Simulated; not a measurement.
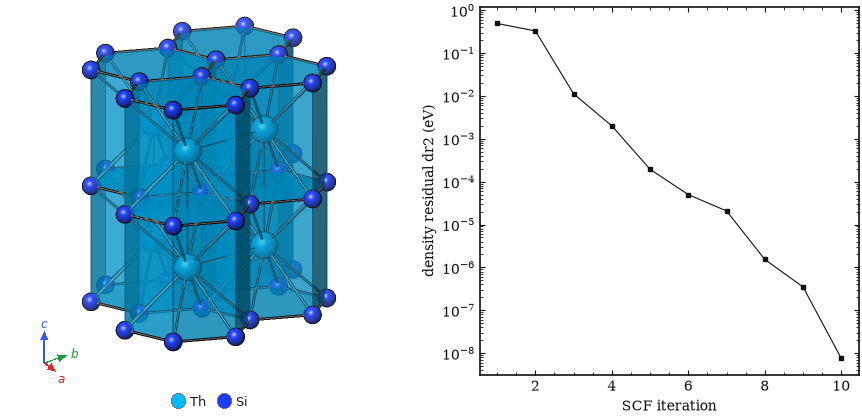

Beside the plot: the structure in its conventional cell.

The plot shows the SCF iterations of a calculation: density residual dr2.

ThSi2 (3 atoms in the cell), run with an electronic-structure code.

```
crystal:
  lattice:
    - [3.985, 0.0, 0.0]
    - [-1.9925, 3.4511112341, 0.0]
    - [0.0, 0.0, 4.22]
  atoms:
    - { symbol: Th, position: [0.0, 0.0, 0.0] }
    - { symbol: Si, position: [0.3333333333, 0.6666666667, 0.5] }
    - { symbol: Si, position: [0.6666666667, 0.3333333333, 0.5] }
kpoints:
  mp_grid: { grid: [10, 10, 8] }
scf:
  occupations: { method: fermi_dirac, width: 0.05 }
  max_iter: 50
hamiltonian:
  xc: r2scan
  pseudopotentials: { kind: all_electron, lapw: { basis_error: 0.001 } }
output:
  forces: true
  stress: true
relax:
  f_tol: 1.0e-09
  max_steps: 30
```

Launched with:
```bash
dft run input.yaml --threads 1 --pin off --max-ram 3072MiB --backend cpu --events-out ev --progress --plain --runs-dir out
```

**How did this run end?**

The run converged; it took 10 iterations. The residual falls at every step. From the first spectrum the program read the system as a metal and chose the Kerker preconditioner.

**Read the residual at the first and at the last step drawn.**

It starts near 0.5 and ends near 8 × 10⁻⁹ eV.

**Is anything amiss with this input?**

The input holds an odd setting (a force tolerance meant to be out of reach), but it does no harm here.

Run time: the run behind this (3 atoms in its input) took 23 s of wall time on one thread of Intel Xeon 6975P-C (Granite Rapids). The host was shared, so the time is rough. The program was a development build.
